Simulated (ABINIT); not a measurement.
# CH₄: electron bands

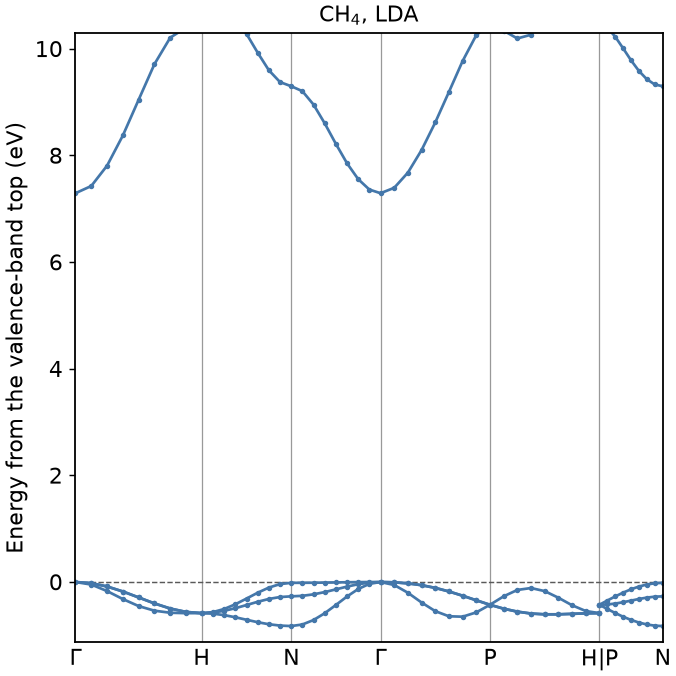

CH₄, cubic, space group I4̄3m (No. 217), with a = 4.958 Å. The bands below were calculated in ABINIT with the LDA functional (a plane-wave cutoff of 1007 eV). Dots are the computed points. Zero is the top of the valence band.

Both band edges lie at Γ on this path. The gap is 7.29 eV and direct on this path, to within 0.01 eV. The uppermost set of filled bands, three in number, spans 0.8 eV on these lines. Gaps from LDA tend to fall short of measured ones, often by a third or more. Whether CH₄ takes this structure at room conditions isn't tested here.

Wall times in the study that this comes from, which may hold more runs than are used here (ABINIT, LDA, H4C, 5 atoms, cutoff 37 Ha), all on 4 MPI ranks of Arm Neoverse N1, shared host:

| run | k-mesh | wall time |
| --- | --- | --- |
| SCF | 6×6×6 | 11 s |
| bands | – | 13 s |

Each time is that of one step. Some steps read the files of earlier runs, which need not all be listed here.
